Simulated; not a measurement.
# SiGeH2 (singlet): one geometry, many settings at a displaced geometry (v1)

What do other methods and options give for SiGeH2 (singlet) at this geometry, and how long do they take?

Computed with an electronic-structure code, Gaussian basis. Level: the settings change from run to run.

16 further runs of the same task are left out: 4 that didn't finish, 12 set aside as unsound or not needed.

## 1. What is computed

The geometry is a PBE0/def2-TZVP stationary point (not a proven minimum) with its atoms shifted at random (size 0.040 Å). No spin-orbit coupling is included. The filled d shell of Ge may be among the frozen orbitals whatever the setting's name suggests; the logs give the count.

4 atoms, charge 0, spin multiplicity 1.

Atoms are counted from 1 here; the program's logs count them from 0.

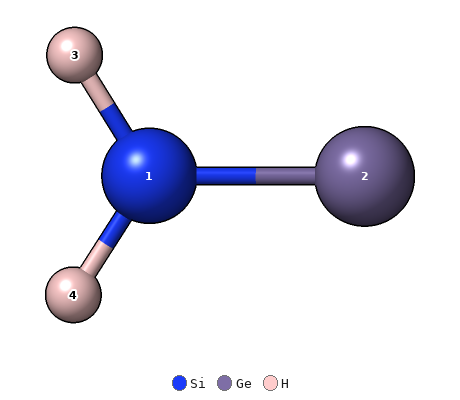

The geometry (silicon blue, germanium purple, hydrogen pink); atoms are numbered from 1 in the order of the file.

As a file:

```xyz
4
charge 0, multiplicity 1
Si    0.0007    0.0112    1.5865
Ge   -0.0002   -0.0050   -0.6795
H     0.0478    1.2874    2.3664
H    -0.0550   -1.2415    2.3962
```

## 2. CCSD on RHF/cc-pVDZ

in.yaml

```yaml
crystal:
  periodic: [false, false, false]
  atoms:
    - {symbol: Si, position_ang: [0.000673, 0.011182, 1.586497]}
    - {symbol: Ge, position_ang: [-0.000161, -0.004960, -0.679489]}
    - {symbol: H, position_ang: [0.047803, 1.287393, 2.366447]}
    - {symbol: H, position_ang: [-0.054973, -1.241507, 2.396249]}
basis:
  gaussian: {orbitals: cc-pVDZ, point_charges: [{charge: 1.00, position_ang: [4.335, -0.891, -0.111]}]}
magnetization: {spin_polarized: false}
correlation: {method: ccsd, electrons: valence}
scf: {lower_state_search: light}
```

Launch:

```
$ dft run in.yaml --threads 1 --pin off --events-out ev --progress --plain --max-ram 2393MiB
```

The log of the run:

```text
Functional definition: HF
  name "HF"
  cite "Fock, Z. Phys. 61, 126 (1930) doi:10.1007/BF01340294"
  parent pbe
  exchange = exact_x
  correlation = 0
598 factors; integrals over basis functions are off by at most 1.3e-3 eV
mean field evaluation 1: about -64363.9378 eV, gradient 1.1e1 eV
mean field evaluation 2: about -64363.9406 eV, gradient 1.1e1 eV
mean field evaluation 4: about -64364.7931 eV, gradient 1.6e0 eV
mean field evaluation 8: about -64364.8169 eV, gradient 1.1e-3 eV
mean field evaluation 16: about -64364.8160 eV, gradient 2.5e-1 eV
mean field evaluation 32: about -64361.6893 eV, gradient 3.6e0 eV
mean field -64364.81692469 eV, -2365.3633939426 hartree, gradient 2.1e-6 eV, S^2 0.000000; 1 other end points of the search recorded, 0 dependent functions left out; unrestricted orbitals would lower it
determinant -64364.81692469 eV, -2365.3633939426 hartree, with singles and doubles -64370.80619907 eV, -2365.5834957162 hartree
determinant -64361.75677946 eV, -2365.2509356794 hartree, with singles and doubles -64367.42547267 eV, -2365.4592563127 hartree
14 core orbitals not correlated: weight in the atoms' cores, before any rotation towards them, 1.000 or more for the frozen orbitals, at most 0.000 for the correlated occupied ones
reference -64364.81692469 eV, -2365.3633939426 hartree; 10, 10 occupied and 31, 31 virtual orbitals, 598 factors
second order -4.98039656 eV of doubles, -0.00000000 eV of singles
cycle   1  -5.98906988 eV  change    2.0e-4 eV  update   5.6e-4
cycle   2  -5.98912091 eV  change   -5.1e-5 eV  update   3.5e-4
cycle   3  -5.98897991 eV  change    1.4e-4 eV  update   1.5e-4
cycle   4  -5.98896608 eV  change    1.4e-5 eV  update   6.2e-5
cycle   5  -5.98904634 eV  change   -8.0e-5 eV  update   3.4e-5
cycle   6  -5.98908649 eV  change   -4.0e-5 eV  update   2.6e-5
cycle   7  -5.98905441 eV  change    3.2e-5 eV  update   1.6e-5
cycle   8  -5.98904835 eV  change    6.1e-6 eV  update   4.9e-6
Total energy: -64370.80597304 eV, -2365.5834874099 hartree
```

It took 2.2 s on 1 thread of Arm Neoverse V1, shared host.

From the report: correlation -5.9890 eV; T1 0.015; largest double amplitude 0.17.

## 3. MP2 on UHF/STO-3G

in.yaml

```yaml
crystal:
  periodic: [false, false, false]
  atoms:
    - {symbol: Si, position_ang: [0.000673, 0.011182, 1.586497]}
    - {symbol: Ge, position_ang: [-0.000161, -0.004960, -0.679489]}
    - {symbol: H, position_ang: [0.047803, 1.287393, 2.366447]}
    - {symbol: H, position_ang: [-0.054973, -1.241507, 2.396249]}
basis:
  gaussian: {orbitals: STO-3G}
magnetization: {spin_polarized: true, initial_magnetization: 0}
correlation: {method: mp2, electrons: all}
scf: {lower_state_search: off}
```

Same command.

The log of the run:

```text
Functional definition: HF
  name "HF"
  cite "Fock, Z. Phys. 61, 126 (1930) doi:10.1007/BF01340294"
  parent pbe
  exchange = exact_x
  correlation = 0
these checks for a lower state are left out or cut short: stability, starts, cluster_reference, orbital_swaps, neighbouring_geometries, increment
291 factors; integrals over basis functions are off by at most 1.9e-5 eV
mean field evaluation 1: about -63629.7110 eV, gradient 5.0e0 eV
mean field evaluation 2: about -63629.7157 eV, gradient 5.0e0 eV
mean field evaluation 4: about -63629.9962 eV, gradient 7.6e-1 eV
mean field evaluation 8: about -63630.0046 eV, gradient 7.8e-7 eV
mean field -63630.00463640 eV, -2338.3595404216 hartree, gradient 1.8e-6 eV, S^2 0.000000; 0 other end points of the search recorded, 0 dependent functions left out
reference -63630.00463640 eV, -2338.3595404216 hartree; 24, 24 occupied and 5, 5 virtual orbitals, 291 factors
second order -2.54667292 eV of doubles, -0.00000000 eV of singles
Total energy: -63632.55130933 eV, -2338.4531289254 hartree
Checks for a lower state left out: stability, starts, cluster_reference, orbital_swaps, neighbouring_geometries, increment
```

Wall time 0.18 s (1 thread of Arm Neoverse V1, shared host).

From the report: ⟨S²⟩ of the determinant 0.000 (pure singlet: 0.00).

## 4. CISD/cc-pVDZ

in.yaml, as its differences from that of step 3:

```diff
@@ -8,5 +8,4 @@
 basis:
-  gaussian: {orbitals: STO-3G}
-magnetization: {spin_polarized: true, initial_magnetization: 0}
-correlation: {method: mp2, electrons: all}
-scf: {lower_state_search: off}
+  gaussian: {orbitals: cc-pVDZ}
+hamiltonian: {pseudopotentials: {relativity: scalar}}
+correlation: {active_space: {ras: {orbitals: [5, 0, 31], electrons: 10, max_holes: 2, max_particles: 2}, fixed_orbitals: true}}
```

Same command.

The log of the run:

```text
Functional definition: HF
  name "HF"
  cite "Fock, Z. Phys. 61, 126 (1930) doi:10.1007/BF01340294"
  parent pbe
  exchange = exact_x
  correlation = 0
598 factors; integrals over basis functions are off by at most 1.3e-3 eV
mean field evaluation 1: about -64844.1437 eV, gradient 1.1e1 eV
mean field evaluation 2: about -64844.1464 eV, gradient 1.1e1 eV
mean field evaluation 4: about -64845.0696 eV, gradient 1.6e0 eV
mean field evaluation 8: about -64845.0954 eV, gradient 6.5e-4 eV
mean field -64845.09536458 eV, -2383.0133010642 hartree, gradient 2.3e-6 eV, S^2 0.000000; 0 other end points of the search recorded, 0 dependent functions left out
reference -64845.09536458 eV, -2383.0133010642 hartree; 24, 24 occupied and 31, 31 virtual orbitals, 598 factors
state -64850.14636778 eV, -2383.1989220079 hartree
Total energy: -64850.14636778 eV, -2383.1989220079 hartree
Relativity: scalar
```

Wall time 1.3 s (1 thread of Arm Neoverse V1, shared host).

From the report: 33,636 determinants.

## 5. CISD/cc-pVDZ

in.yaml, as its differences from that of step 4:

```diff
@@ -9,3 +9,3 @@
   gaussian: {orbitals: cc-pVDZ}
-hamiltonian: {pseudopotentials: {relativity: scalar}}
 correlation: {active_space: {ras: {orbitals: [5, 0, 31], electrons: 10, max_holes: 2, max_particles: 2}, fixed_orbitals: true}}
+accuracy: high
```

Launched as before.

The log of the run:

```text
Functional definition: HF
  name "HF"
  cite "Fock, Z. Phys. 61, 126 (1930) doi:10.1007/BF01340294"
  parent pbe
  exchange = exact_x
  correlation = 0
1134 factors; integrals over basis functions are off by at most 4.5e-9 eV
mean field evaluation 1: about -64363.6108 eV, gradient 1.1e1 eV
mean field evaluation 2: about -64363.6185 eV, gradient 1.1e1 eV
mean field evaluation 4: about -64364.5373 eV, gradient 1.7e0 eV
mean field evaluation 8: about -64364.5628 eV, gradient 6.5e-4 eV
mean field -64364.56279345 eV, -2365.3540547917 hartree, gradient 9.5e-8 eV, S^2 0.000000; 0 other end points of the search recorded, 0 dependent functions left out
reference -64364.56279345 eV, -2365.3540547917 hartree; 24, 24 occupied and 31, 31 virtual orbitals, 1134 factors
state -64369.60639076 eV, -2365.5394035740 hartree
Total energy: -64369.60639076 eV, -2365.5394035740 hartree
```

Wall time 2.2 s (1 thread of Arm Neoverse V1, shared host).

From the report: 33,636 determinants.

## 6. CCSDT on RHF/6-31G

in.yaml, as its differences from that of step 5:

```diff
@@ -8,4 +8,5 @@
 basis:
-  gaussian: {orbitals: cc-pVDZ}
-correlation: {active_space: {ras: {orbitals: [5, 0, 31], electrons: 10, max_holes: 2, max_particles: 2}, fixed_orbitals: true}}
-accuracy: high
+  gaussian: {orbitals: 6-31G}
+magnetization: {spin_polarized: false}
+correlation: {method: ccsdt, electrons: outside_noble_gas}
+scf: {lower_state_search: off}
```

Same command.

The log of the run:

```text
Functional definition: HF
  name "HF"
  cite "Fock, Z. Phys. 61, 126 (1930) doi:10.1007/BF01340294"
  parent pbe
  exchange = exact_x
  correlation = 0
these checks for a lower state are left out or cut short: stability, starts, cluster_reference, orbital_swaps, neighbouring_geometries, increment
797 factors; integrals over basis functions are off by at most 6.9e-8 eV
mean field evaluation 1: about -64354.1629 eV, gradient 9.3e0 eV
mean field evaluation 2: about -64354.2190 eV, gradient 9.3e0 eV
mean field evaluation 4: about -64354.8247 eV, gradient 1.6e0 eV
mean field evaluation 8: about -64354.8378 eV, gradient 1.1e-1 eV
mean field -64354.83794001 eV, -2364.9966730194 hartree, gradient 2.0e-6 eV, S^2 0.000000; 0 other end points of the search recorded, 0 dependent functions left out
19 core orbitals not correlated: weight in the atoms' cores, before any rotation towards them, 0.999 or more for the frozen orbitals, at most 0.000 for the correlated occupied ones
reference -64354.83794001 eV, -2364.9966730194 hartree; 5, 5 occupied and 22, 22 virtual orbitals, 797 factors
second order -2.68838796 eV of doubles, -0.00000000 eV of singles
cycle   1  -3.18922341 eV  change   -5.0e-1 eV  update   8.6e-2
cycle   2  -3.54984587 eV  change   -3.6e-1 eV  update   4.1e-2
cycle   3  -3.59850560 eV  change   -4.9e-2 eV  update   1.6e-2
cycle   4  -3.59822983 eV  change    2.8e-4 eV  update   7.0e-3
cycle   5  -3.59964637 eV  change   -1.4e-3 eV  update   3.1e-3
cycle   6  -3.59974811 eV  change   -1.0e-4 eV  update   1.1e-3
cycle   7  -3.59921374 eV  change    5.3e-4 eV  update   4.8e-4
cycle   8  -3.59931291 eV  change   -9.9e-5 eV  update   2.6e-4
cycle   9  -3.59944146 eV  change   -1.3e-4 eV  update   1.2e-4
cycle  10  -3.59936567 eV  change    7.6e-5 eV  update   5.5e-5
cycle  11  -3.59936819 eV  change   -2.5e-6 eV  update   2.5e-5
cycle  12  -3.59937481 eV  change   -6.6e-6 eV  update   1.1e-5
cycle  13  -3.59938656 eV  change   -1.2e-5 eV  update   5.7e-6
cycle  14  -3.59938948 eV  change   -2.9e-6 eV  update   2.2e-6
cycle  15  -3.59938893 eV  change    5.5e-7 eV  update   1.1e-6
cycle  16  -3.59938807 eV  change    8.6e-7 eV  update   4.9e-7
Total energy: -64358.43732808 eV, -2365.1289480912 hartree
Checks for a lower state left out: stability, starts, cluster_reference, orbital_swaps, neighbouring_geometries, increment
```

It took 2.1 s on 1 thread of Arm Neoverse V1, shared host.

From the report: correlation -3.5994 eV; T1 0.014; largest double amplitude 0.22.

## 7. CISD/cc-pVDZ

in.yaml, as its differences from that of step 6:

```diff
@@ -8,5 +8,4 @@
 basis:
-  gaussian: {orbitals: 6-31G}
-magnetization: {spin_polarized: false}
-correlation: {method: ccsdt, electrons: outside_noble_gas}
+  gaussian: {orbitals: cc-pVDZ}
+correlation: {active_space: {ras: {orbitals: [5, 0, 31], electrons: 10, max_holes: 2, max_particles: 2}, fixed_orbitals: true}}
 scf: {lower_state_search: off}
```

Launched as before.

The log of the run:

```text
Functional definition: HF
  name "HF"
  cite "Fock, Z. Phys. 61, 126 (1930) doi:10.1007/BF01340294"
  parent pbe
  exchange = exact_x
  correlation = 0
these checks for a lower state are left out or cut short: stability, starts, cluster_reference, orbital_swaps, neighbouring_geometries, increment
598 factors; integrals over basis functions are off by at most 1.3e-3 eV
mean field evaluation 1: about -64363.6170 eV, gradient 1.1e1 eV
mean field evaluation 2: about -64363.6198 eV, gradient 1.1e1 eV
mean field evaluation 4: about -64364.5370 eV, gradient 1.6e0 eV
mean field evaluation 8: about -64364.5627 eV, gradient 6.7e-4 eV
mean field -64364.56274401 eV, -2365.3540529748 hartree, gradient 2.9e-6 eV, S^2 0.000000; 0 other end points of the search recorded, 0 dependent functions left out
reference -64364.56274401 eV, -2365.3540529748 hartree; 24, 24 occupied and 31, 31 virtual orbitals, 598 factors
state -64369.60634643 eV, -2365.5394019450 hartree
Total energy: -64369.60634643 eV, -2365.5394019450 hartree
Checks for a lower state left out: stability, starts, cluster_reference, orbital_swaps, neighbouring_geometries, increment
```

It took 1.1 s on 1 thread of Arm Neoverse V1, shared host.

From the report: 33,636 determinants.

## 8. CCSD on RHF/cc-pVDZ

in.yaml, as its differences from that of step 7:

```diff
@@ -9,3 +9,3 @@
   gaussian: {orbitals: cc-pVDZ}
-correlation: {active_space: {ras: {orbitals: [5, 0, 31], electrons: 10, max_holes: 2, max_particles: 2}, fixed_orbitals: true}}
-scf: {lower_state_search: off}
+magnetization: {spin_polarized: false}
+correlation: {method: ccsd, electrons: outside_noble_gas}
```

Same command.

The log of the run:

```text
Functional definition: HF
  name "HF"
  cite "Fock, Z. Phys. 61, 126 (1930) doi:10.1007/BF01340294"
  parent pbe
  exchange = exact_x
  correlation = 0
598 factors; integrals over basis functions are off by at most 1.3e-3 eV
mean field evaluation 1: about -64363.6170 eV, gradient 1.1e1 eV
mean field evaluation 2: about -64363.6198 eV, gradient 1.1e1 eV
mean field evaluation 4: about -64364.5370 eV, gradient 1.6e0 eV
mean field evaluation 8: about -64364.5627 eV, gradient 6.7e-4 eV
mean field evaluation 16: about -64364.5620 eV, gradient 2.4e-1 eV
mean field evaluation 32: about -64341.2492 eV, gradient 1.7e1 eV
mean field -64364.56274401 eV, -2365.3540529748 hartree, gradient 2.9e-6 eV, S^2 0.000000; 1 other end points of the search recorded, 0 dependent functions left out; unrestricted orbitals would lower it
determinant -64364.56274401 eV, -2365.3540529748 hartree, with singles and doubles -64370.12920533 eV, -2365.5586166553 hartree
determinant -64361.90733889 eV, -2365.2564686365 hartree, with singles and doubles -64367.06587375 eV, -2365.4460412961 hartree
19 core orbitals not correlated: weight in the atoms' cores, before any rotation towards them, 1.000 or more for the frozen orbitals, at most 0.000 for the correlated occupied ones
reference -64364.56274401 eV, -2365.3540529748 hartree; 5, 5 occupied and 31, 31 virtual orbitals, 598 factors
second order -4.53263019 eV of doubles, -0.00000000 eV of singles
cycle   1  -5.56645238 eV  change    8.9e-6 eV  update   4.7e-4
cycle   2  -5.56641683 eV  change    3.6e-5 eV  update   2.8e-4
cycle   3  -5.56634563 eV  change    7.1e-5 eV  update   1.2e-4
cycle   4  -5.56634373 eV  change    1.9e-6 eV  update   3.8e-5
cycle   5  -5.56639014 eV  change   -4.6e-5 eV  update   1.0e-5
cycle   6  -5.56640596 eV  change   -1.6e-5 eV  update   3.6e-6
cycle   7  -5.56640431 eV  change    1.7e-6 eV  update   1.2e-6
Total energy: -64370.12914832 eV, -2365.5586145601 hartree
```

Run time: 1.7 s. Hardware: 1 thread of Arm Neoverse V1, shared host.

From the report: correlation -5.5664 eV; T1 0.019; largest double amplitude 0.17.

## 9. MP2 on UHF/cc-pVDZ

in.yaml, as its differences from that of step 8:

```diff
@@ -9,3 +9,3 @@
   gaussian: {orbitals: cc-pVDZ}
-magnetization: {spin_polarized: false}
-correlation: {method: ccsd, electrons: outside_noble_gas}
+magnetization: {spin_polarized: true, initial_magnetization: 0}
+correlation: {method: mp2, electrons: valence}
```

Launched as before.

The log of the run:

```text
Functional definition: HF
  name "HF"
  cite "Fock, Z. Phys. 61, 126 (1930) doi:10.1007/BF01340294"
  parent pbe
  exchange = exact_x
  correlation = 0
598 factors; integrals over basis functions are off by at most 1.3e-3 eV
mean field evaluation 1: about -64363.6170 eV, gradient 7.8e0 eV
mean field evaluation 2: about -64363.6198 eV, gradient 7.8e0 eV
mean field evaluation 4: about -64364.5372 eV, gradient 1.2e0 eV
mean field evaluation 8: about -64364.5627 eV, gradient 6.3e-3 eV
mean field evaluation 16: about -64364.5934 eV, gradient 3.8e-1 eV
mean field evaluation 32: about -64364.7375 eV, gradient 7.2e-3 eV
mean field evaluation 64: about -64364.7068 eV, gradient 2.3e-3 eV
mean field evaluation 96: about -64364.7019 eV, gradient 3.9e-1 eV
mean field evaluation 128: about -64364.6915 eV, gradient 6.5e-1 eV
mean field -64364.73724083 eV, -2365.3604656147 hartree, gradient 2.8e-6 eV, S^2 0.746121; 14 other end points of the search recorded, 0 dependent functions left out
14 core orbitals not correlated: weight in the atoms' cores, before any rotation towards them, 1.000 or more for the frozen orbitals, at most 0.000 for the correlated occupied ones
reference -64364.73724083 eV, -2365.3604656147 hartree; 10, 10 occupied and 31, 31 virtual orbitals, 598 factors
second order -4.49144998 eV of doubles, -0.00000000 eV of singles
Total energy: -64369.22869081 eV, -2365.5255233571 hartree
```

It took 8 s on 1 thread of Arm Neoverse V1, shared host.

From the report: ⟨S²⟩ of the determinant 0.746 (pure singlet: 0.00). The determinant is far from a pure spin state, so its energy mixes those of several spin states (harmless only where they are near-degenerate, as at dissociation).

## 10. CCSDT on RHF/def2-mTZVP

in.yaml, as its differences from that of step 9:

```diff
@@ -8,4 +8,4 @@
 basis:
-  gaussian: {orbitals: cc-pVDZ}
-magnetization: {spin_polarized: true, initial_magnetization: 0}
-correlation: {method: mp2, electrons: valence}
+  gaussian: {orbitals: def2-mTZVP, point_charges: [{charge: 1.00, position_ang: [4.314, -0.599, 0.012]}]}
+magnetization: {spin_polarized: false}
+correlation: {method: ccsdt, electrons: outside_noble_gas, diis_vectors: 2}
```

The command is unchanged.

The log of the run:

```text
Functional definition: HF
  name "HF"
  cite "Fock, Z. Phys. 61, 126 (1930) doi:10.1007/BF01340294"
  parent pbe
  exchange = exact_x
  correlation = 0
969 factors; integrals over basis functions are off by at most 2.1e-7 eV
mean field evaluation 1: about -64364.4845 eV, gradient 1.2e1 eV
mean field evaluation 2: about -64364.4847 eV, gradient 1.2e1 eV
mean field evaluation 4: about -64365.4892 eV, gradient 2.4e0 eV
mean field evaluation 8: about -64365.5196 eV, gradient 6.0e-2 eV
mean field evaluation 16: about -64365.5171 eV, gradient 7.7e-1 eV
mean field evaluation 32: about -64362.4141 eV, gradient 3.8e-4 eV
mean field -64365.51965637 eV, -2365.3892188554 hartree, gradient 1.1e-6 eV, S^2 0.000000; 1 other end points of the search recorded, 0 dependent functions left out; unrestricted orbitals would lower it
determinant -64365.51965637 eV, -2365.3892188554 hartree, with singles and doubles -64370.53298036 eV, -2365.5734551138 hartree
determinant -64362.41406841 eV, -2365.2750906030 hartree, with singles and doubles -64367.05545751 eV, -2365.4456585061 hartree
19 core orbitals not correlated: weight in the atoms' cores, before any rotation towards them, 1.000 or more for the frozen orbitals, at most 0.000 for the correlated occupied ones
reference -64365.51965637 eV, -2365.3892188554 hartree; 5, 5 occupied and 40, 40 virtual orbitals, 969 factors
second order -4.05325054 eV of doubles, -0.00000000 eV of singles
cycle   1  -4.64677059 eV  change   -5.9e-1 eV  update   9.7e-2
cycle   2  -5.12103637 eV  change   -4.7e-1 eV  update   4.8e-2
cycle   3  -5.26197999 eV  change   -1.4e-1 eV  update   2.4e-2
cycle   4  -5.26141098 eV  change    5.7e-4 eV  update   8.3e-3
cycle   5  -5.26252146 eV  change   -1.1e-3 eV  update   4.7e-3
cycle   6  -5.25775164 eV  change    4.8e-3 eV  update   2.2e-3
cycle   7  -5.25579846 eV  change    2.0e-3 eV  update   1.1e-3
cycle   8  -5.25423217 eV  change    1.6e-3 eV  update   6.2e-4
cycle   9  -5.25377218 eV  change    4.6e-4 eV  update   3.1e-4
cycle  10  -5.25346608 eV  change    3.1e-4 eV  update   1.9e-4
cycle  11  -5.25330034 eV  change    1.7e-4 eV  update   1.2e-4
cycle  12  -5.25324459 eV  change    5.6e-5 eV  update   7.2e-5
cycle  13  -5.25323029 eV  change    1.4e-5 eV  update   4.6e-5
cycle  14  -5.25323162 eV  change   -1.3e-6 eV  update   2.8e-5
cycle  15  -5.25323784 eV  change   -6.2e-6 eV  update   1.7e-5
cycle  16  -5.25324399 eV  change   -6.1e-6 eV  update   1.2e-5
cycle  17  -5.25324599 eV  change   -2.0e-6 eV  update   8.2e-6
cycle  18  -5.25324757 eV  change   -1.6e-6 eV  update   5.8e-6
cycle  19  -5.25324745 eV  change    1.1e-7 eV  update   4.2e-6
cycle  20  -5.25324769 eV  change   -2.4e-7 eV  update   2.8e-6
cycle  21  -5.25324763 eV  change    6.8e-8 eV  update   2.0e-6
cycle  22  -5.25324789 eV  change   -2.7e-7 eV  update   1.4e-6
cycle  23  -5.25324800 eV  change   -1.1e-7 eV  update   9.2e-7
Total energy: -64370.77290437 eV, -2365.5822721588 hartree
```

It took 19 s on 1 thread of Arm Neoverse V1, shared host.

From the report: correlation -5.2532 eV; T1 0.020; largest double amplitude 0.20.

## 11. The runs in one table

```csv
level,correlated,functions,energy (eV),time
CCSD on RHF/cc-pVDZ (beside a point charge),valence,55,-64370.8060,2.2 s
MP2 on UHF/STO-3G,all,29,-63632.5513,0.18 s
CISD/cc-pVDZ (relativity set),outside noble gas,55,-64850.1464,1.3 s
CISD/cc-pVDZ,outside noble gas,55,-64369.6064,2.2 s
CCSDT on RHF/6-31G,outside noble gas,46,-64358.4373,2.1 s
CISD/cc-pVDZ,outside noble gas,55,-64369.6063,1.1 s
CCSD on RHF/cc-pVDZ,outside noble gas,55,-64370.1291,1.7 s
MP2 on UHF/cc-pVDZ,valence,55,-64369.2287,8 s
CCSDT on RHF/def2-mTZVP (beside a point charge),outside noble gas,64,-64370.7729,19 s
```

## 12. Outcome

| quantity | value |
| --- | --- |
| runs | 9 |
| quickest | MP2 on UHF/STO-3G, 0.18 s |
| slowest | CCSDT on RHF/def2-mTZVP (beside a point charge), 19 s |

**Reading.** Total energies in different bases, with other cores or another treatment of relativity can't be set against each other. CCSDT on RHF/def2-mTZVP (beside a point charge) took 103 times as long as MP2 on UHF/STO-3G; the jobs differ in more than the method.
